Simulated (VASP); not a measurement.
# Single-point calculation of ZrTiN2

The run: single-point calculation of ZrTiN2 (4 atoms in the cell). Method and program: Kohn-Sham DFT of a periodic cell, PBE, VASP PAW PBE potentials, recommended, no spin polarisation (VASP 6.6.1).

The structure derives from a Materials Project entry. It belongs to a series of runs on one base structure; here: grid = ENCUT=700 k=2x2x2 ISMEAR=0 SIGMA=0.05 PREC=Accurate EDIFF=1e-06 LREAL=False ADDGRID=False LASPH=True.

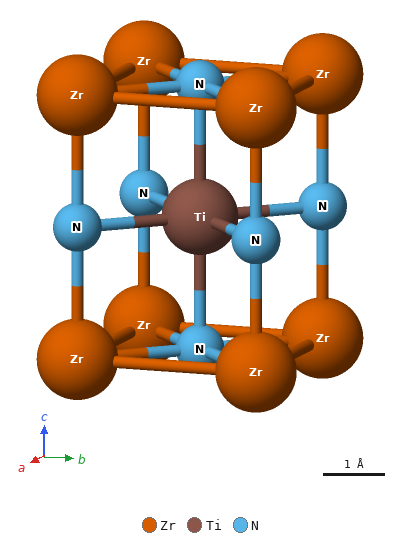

**Figure 1.** The structure (ball-and-stick view of the cell of the calculation, seen slightly off an axis).

INCAR
```
ADDGRID  = False        
ALGO     = Normal         # electronic algorithm
EDIFF    = 1E-6           # SCF threshold, eV
ENCUT    = 700            # plane-wave cutoff, eV
GGA      = PE             # functional
ISIF     = 2              # what is computed and relaxed
ISMEAR   = 0              # smearing method
LASPH    = True           # aspherical terms in the spheres
LCHARG   = False          # write CHGCAR
LREAL    = False          # projectors in reciprocal space
LWAVE    = False          # write WAVECAR
NELM     = 100            # most SCF steps
PREC     = Accurate       # precision mode
SIGMA    = 0.05           # smearing width, eV
```

KPOINTS
```
k-points
0
Gamma
  2 2 2
```

POSCAR
```
ZrTiN2
1.0
    3.1587430000      0.0000000000      0.0000000000
    0.0000000000      3.1587430000      0.0000000000
    0.0000000000      0.0000000000      4.4596630000
Zr Ti N
1 1 2
Direct
    0.0000000000      0.0000000000      0.0000000000
    0.5000000000      0.5000000000      0.5000000000
    0.5000000000      0.5000000000      0.0000000000
    0.0000000000      0.0000000000      0.5000000000
```

Machine: 1 thread of Intel Xeon (Granite Rapids), 176 GiB of memory available, shared host.

Command:
```bash
cat potpaw_PBE.64/Zr_sv/POTCAR potpaw_PBE.64/Ti_sv/POTCAR potpaw_PBE.64/N/POTCAR > POTCAR
mpirun -np 1 vasp_std > vasp.out
```

OSZICAR
```
N       E                     dE             d eps       ncg     rms          rms(c)
DAV:   1     0.474557748849E+03    0.47456E+03   -0.22274E+04   252   0.233E+03
DAV:   2     0.139601161905E+02   -0.46060E+03   -0.44764E+03   257   0.588E+02
DAV:   3    -0.462190755111E+02   -0.60179E+02   -0.59447E+02   428   0.191E+02
DAV:   4    -0.488997009626E+02   -0.26806E+01   -0.26782E+01   316   0.381E+01
DAV:   5    -0.490395300346E+02   -0.13983E+00   -0.13978E+00   369   0.729E+00    0.301E+01
DAV:   6    -0.401259106708E+02    0.89136E+01   -0.61242E+01   309   0.616E+01    0.128E+01
DAV:   7    -0.399542623184E+02    0.17165E+00   -0.90063E+00   333   0.247E+01    0.799E+00
DAV:   8    -0.398154748352E+02    0.13879E+00   -0.11845E+00   313   0.917E+00    0.320E+00
DAV:   9    -0.398091121344E+02    0.63627E-02   -0.10515E-01   366   0.290E+00    0.702E-01
DAV:  10    -0.398088711181E+02    0.24102E-03   -0.55486E-02   321   0.195E+00    0.312E-01
DAV:  11    -0.398077866106E+02    0.10845E-02   -0.66958E-03   326   0.652E-01    0.956E-02
DAV:  12    -0.398077552331E+02    0.31378E-04   -0.74098E-04   339   0.253E-01    0.229E-02
DAV:  13    -0.398077567187E+02   -0.14856E-05   -0.44157E-05   384   0.505E-02    0.133E-02
DAV:  14    -0.398077556695E+02    0.10493E-05   -0.24203E-06   257   0.137E-02    0.532E-03
DAV:  15    -0.398077549326E+02    0.73688E-06   -0.77778E-07   181   0.102E-02
   1 F= -.39807755E+02 E0= -.39807755E+02  d E =-.259470E-11
```

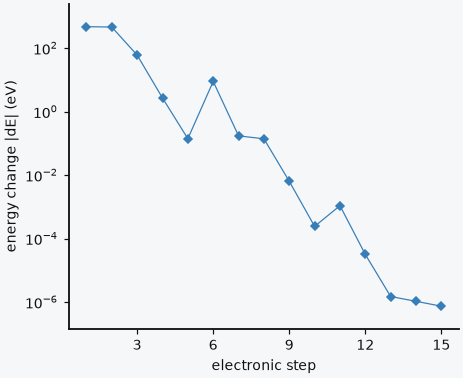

**Figure 2.** Convergence of the self-consistent field: energy change |dE| against the electronic step. It takes 15 electronic steps. The density is held fixed in the first few steps, and dE rises again when its update begins.

Parts of OUTCAR
```
EDIFF = 1E-6
   ENCUT = 700
   GGA = PE
   ISIF = 2
   ISMEAR = 0
   LASPH = True
   LREAL = False
   NELM = 100
   PREC = Accurate

 Found      6 irreducible k-points:

 Following reciprocal coordinates:
            Coordinates               Weight
  0.000000  0.000000  0.000000      1.000000
  0.500000  0.000000  0.000000      2.000000
  0.500000  0.500000  0.000000      1.000000
  0.000000  0.000000  0.500000      1.000000
  0.500000  0.000000  0.500000      2.000000
  0.500000  0.500000  0.500000      1.000000
   k-points           NKPTS =      6   k-points in BZ     NKDIM =      6   number of bands    NBANDS=     21
   number of dos      NEDOS =    301   number of ions     NIONS =      4
   total plane-waves  NPLWV =  31360
   dimension x,y,z NGX =    28 NGY =   28 NGZ =   40
   dimension x,y,z NGXF=    56 NGYF=   56 NGZF=   80
   ions per type =               1   1   2
   NGX,Y,Z   is equivalent  to a cutoff of  14.74, 14.74, 14.91 a.u.
   NGXF,Y,Z  is equivalent  to a cutoff of  29.47, 29.47, 29.82 a.u.
 SYSTEM =  unknown system
   PREC   = accura    normal or accurate (medium, high low for compatibility)
   ISTART =      0    job   : 0-new  1-cont  2-samecut
   ICHARG =      2    charge: 1-file 2-atom 10-const
   ISPIN  =      1    spin polarized calculation?
   LNONCOLLINEAR =      F non collinear calculations
   LSORBIT =      F    spin-orbit coupling
   LASPH  =      T    aspherical Exc in radial PAW
   ENCUT  =  700.0 eV  51.45 Ry    7.17 a.u.   6.81  6.81  9.62*2*pi/ulx,y,z
   NELM   =    100;   NELMIN=  2; NELMDL= -5     # of ELM steps
   EDIFF  = 0.1E-05   stopping-criterion for ELM
   LREAL  =      F    real-space projection
   EDIFFG = 0.1E-04   stopping-criterion for IOM
   NSW    =      0    number of steps for IOM
   IBRION =     -1    ionic relax: 0-MD 1-quasi-New 2-CG
   NFREE  =      0    steps in history (QN), initial steepest desc. (CG)
   ISIF   =      2    stress and relaxation
   ISYM   =      2    0-nonsym 1-usesym 2-fastsym
   POTIM  = 0.5000    time-step for ionic-motion
   TEBEG  =    0.0;   TEEND  =   0.0 temperature during run
   PSTRESS=    0.0 pullay stress
   NELECT =      34.0000    total number of electrons
   NUPDOWN=      -1.0000    fix difference up-down
   EMIN   =  10.00;   EMAX   =-10.00  energy-range for DOS
   EFERMI =   0.00;   METHOD = LEGACY
   ISMEAR =     0;   SIGMA  =   0.05  broadening in eV -4-tet -1-fermi 0-gaus
   EFERMI_NEDOS =   21; number of points for ismear=-14 and -15
   IALGO  =     38    algorithm
   IMIX   =      4    mixing-type and parameters
     AMIX     =   0.40;   BMIX     =  1.00
     AMIX_MAG =   1.60;   BMIX_MAG =  1.00
  volume/ion in A,a.u.               =      11.12        75.07
  Fermi-wavevector in a.u.,A,eV,Ry     =   1.496664  2.828285 30.477086  2.240003
  Thomas-Fermi vector in A             =   2.608651
   LORBIT       =      0    0 simple, 1 ext, 2 COOP (PROOUT), +10 PAW based schemes
   GGA     = PE    functional components
   LHFCALC =     F    Hartree Fock is set to
   AEXX    =    0.0000 exact exchange contribution
   IVDW    =     0    specifies the selected vdW correction
   LEPSILON=     F    determine dielectric tensor
   LRPA    =     F    only Hartree local field effects (RPA)
 non-spin polarized calculation
 Gauss-broadening in eV      SIGMA  =   0.05
  energy-cutoff  :      700.00
  volume of cell :       44.50
 maximum number of plane-waves:      1900
 NGX is ok and might be reduce to    28
   NGX = 13   NGY = 13   NGZ = 19

 number of electron      33.9999999 magnetization

 Free energy of the ion-electron system (eV)
  ---------------------------------------------------
  ext. energy  EPLUGINS =         0.00000000
  ---------------------------------------------------
  free energy    TOTEN  =       -39.80775493 eV

  energy without entropy =      -39.80775493  energy(sigma->0) =      -39.80775493

 E-fermi :  10.9766     XC(G=0): -12.5641     alpha+bet :-18.5577

 val. band max:       10.7473310536   @ k =   0.0000   0.0000   0.0000
 cond. band min:      11.5959263201   @ k =   0.5000   0.0000   0.0000
 fundamental gap:      0.8485952665
 Fermi energy:        10.9766234975

 k-point     1 :       0.0000    0.0000    0.0000
  band No.  band energies     occupation
      1     -47.0132      2.00000
      2     -38.0268      2.00000
      3     -23.3425      2.00000
      4     -23.1449      2.00000
      5     -23.1449      2.00000
      6     -16.2895      2.00000
      7     -15.8413      2.00000
      8     -15.8413      2.00000
      9      -5.0161      2.00000
     10      -4.1412      2.00000
     11       6.3056      2.00000
     12       8.1504      2.00000
     13       8.3107      2.00000
     14       8.3107      2.00000
     15       9.1142      2.00000
     16       9.1183      2.00000
     17       9.1183      2.00000
     18      10.6119      2.00000
     19      10.6119      2.00000
     20      10.7473      2.00000
     21      11.8120      0.00000

 k-point     2 :       0.5000    0.0000    0.0000
  band No.  band energies     occupation
      1     -46.9968      2.00000
      2     -37.9617      2.00000
      3     -23.3368      2.00000
      4     -23.3167      2.00000
      5     -23.1195      2.00000
      6     -16.6774      2.00000
      7     -16.2295      2.00000
      8     -15.7335      2.00000
      9      -3.6591      2.00000
     10      -2.9751      2.00000
     11       4.6107      2.00000
     12       4.8989      2.00000
     13       5.9143      2.00000
     14       6.0284      2.00000
     15       6.5918      2.00000
     16       7.2016      2.00000
     17      11.5959      0.00000
     18      12.2106      0.00000
     19      12.3574      0.00000
     20      13.1778      0.00000
     21      13.6189      0.00000

 k-point     3 :       0.5000    0.5000    0.0000
  band No.  band energies     occupation
      1     -46.9813      2.00000
      2     -37.8990      2.00000
      3     -23.2996      2.00000
      4     -23.2996      2.00000
      5     -23.2991      2.00000
      6     -16.4246      2.00000
      7     -16.4246      2.00000
      8     -16.1554      2.00000
      9      -4.3635      2.00000
     10      -3.9098      2.00000
     11       6.2688      2.00000
     12       6.2688      2.00000
     13       7.8081      2.00000
     14       8.1365      2.00000
     15       8.1365      2.00000
     16       8.4482      2.00000
     17       8.4482      2.00000
     18       8.7085      2.00000
     19      12.4604      0.00000
     20      12.8873      0.00000
     21      13.0966      0.00000

 k-point     4 :       0.0000    0.0000    0.5000
  band No.  band energies     occupation
      1     -47.0129      2.00000
      2     -38.0270      2.00000
      3     -23.3420      2.00000
      4     -23.1436      2.00000
      5     -23.1436      2.00000
      6     -16.3999      2.00000
      7     -15.8426      2.00000
      8     -15.8426      2.00000
      9      -4.3021      2.00000
     10      -3.7903      2.00000
     11       5.3159      2.00000
     12       5.5771      2.00000
     13       8.0465      2.00000
     14       8.0465      2.00000
     15       8.2606      2.00000
     16       8.2606      2.00000
     17       9.1581      2.00000
     18       9.3587      2.00000
     19      11.8854      0.00000
     20      12.3622      0.00000
     21      12.3622      0.00000

 k-point     5 :       0.5000    0.0000    0.5000
  band No.  band energies     occupation
      1     -46.9967      2.00000
      2     -37.9604      2.00000
      3     -23.3454      2.00000
      4     -23.3343      2.00000
      5     -23.1191      2.00000
      6     -16.6455      2.00000
      7     -16.2828      2.00000
      8     -15.7306      2.00000
      9      -2.8551      2.00000
     10      -2.6504      2.00000
     11       3.4392      2.00000
     12       3.9693      2.00000
     13       5.6461      2.00000
     14       5.6881      2.00000
     15       6.2262      2.00000
     16       6.2531      2.00000
     17      12.3155      0.00000
     18      12.4836      0.00000
     19      12.6552      0.00000
     20      14.5848      0.00000
     21      14.8591      0.00000

 k-point     6 :       0.5000    0.5000    0.5000
  band No.  band energies     occupation
      1     -46.9811      2.00000
      2     -37.8980      2.00000
      3     -23.3094      2.00000
      4     -23.2965      2.00000
      5     -23.2965      2.00000
      6     -16.4307      2.00000
      7     -16.4307      2.00000
      8     -16.2353      2.00000
      9      -4.0643      2.00000
     10      -3.1484      2.00000
     11       5.7888      2.00000
     12       5.7888      2.00000
     13       6.0697      2.00000
     14       6.0831      2.00000
     15       7.0778      2.00000
     16       7.0778      2.00000
     17      11.6375      0.00000
     18      11.6375      0.00000
     19      12.8904      0.00000
     20      12.9724      0.00000
     21      12.9724      0.00000

------------------------ aborting loop because EDIFF is reached ----------------------------------------

  FORCE on cell =-STRESS in cart. coord.  units (eV):
  Direction    XX          YY          ZZ          XY          YZ          ZX
  --------------------------------------------------------------------------------------
  -------------------------------------------------------------------------------------
  Total       -0.4695319     -0.4695319     -2.3885898      0.0000000      0.0000000      0.0000000
  in kB      -16.9061621    -16.9061621    -86.0045712      0.0000000      0.0000000      0.0000000
  external PRESSURE =     -39.9389651 kB  Pullay stress =       0.0000000 kB

 VOLUME and BASIS-vectors are now :
 -----------------------------------------------------------------------------
  energy-cutoff  :      700.00
  volume of cell :       44.50
      direct lattice vectors                 reciprocal lattice vectors
     3.158743000  0.000000000  0.000000000     0.316581628  0.000000000  0.000000000
     0.000000000  3.158743000  0.000000000     0.000000000  0.316581628  0.000000000
     0.000000000  0.000000000  4.459663000     0.000000000  0.000000000  0.224232190

 POSITION                                       TOTAL-FORCE (eV/Angst)
 -----------------------------------------------------------------------------------
      0.00000      0.00000      0.00000         0.000000      0.000000      0.000000
      1.57937      1.57937      2.22983         0.000000      0.000000      0.000000
      1.57937      1.57937      0.00000         0.000000      0.000000      0.000000
      0.00000      0.00000      2.22983         0.000000      0.000000      0.000000
 -----------------------------------------------------------------------------------
    total drift:                                0.000000      0.000000      0.000000

  FREE ENERGIE OF THE ION-ELECTRON SYSTEM (eV)
  ---------------------------------------------------
  free  energy   TOTEN  =       -39.8077549326 eV

  energy  without entropy=      -39.8077549326  energy(sigma->0) =      -39.80775493
```

CONTCAR
```
ZrTiN2
   1.00000000000000
     3.1587429999999999    0.0000000000000000    0.0000000000000000
     0.0000000000000000    3.1587429999999999    0.0000000000000000
     0.0000000000000000    0.0000000000000000    4.4596629999999999
  Zr              Ti              N
     1     1     2
Direct
     0.0000000000000000    0.0000000000000000    0.0000000000000000
     0.5000000000000000    0.5000000000000000    0.5000000000000000
     0.5000000000000000    0.5000000000000000    0.0000000000000000
     0.0000000000000000    0.0000000000000000    0.5000000000000000

  0.00000000E+00  0.00000000E+00  0.00000000E+00
  0.00000000E+00  0.00000000E+00  0.00000000E+00
  0.00000000E+00  0.00000000E+00  0.00000000E+00
  0.00000000E+00  0.00000000E+00  0.00000000E+00
```

Results in brief

```csv
quantity,value
outcome,converged
space group (tolerance 0.01 Å),P4/mmm (123)
electrons treated,34
free energy,−39.8078 eV
Fermi energy,10.977 eV
gap on the k-point mesh,none (metallic)
pressure,−3.99 GPa
largest force (length of the vector),under 0.001 eV/Å
wall time,5.9 s
peak memory,0.17 GiB
```

Remarks

Settings chosen away from the usual ones: grid = ENCUT=700 k=2x2x2 ISMEAR=0 SIGMA=0.05 PREC=Accurate EDIFF=1e-06 LREAL=False ADDGRID=False LASPH=True. The settings depart from the standard set-up of this series, which can bear on the numbers.
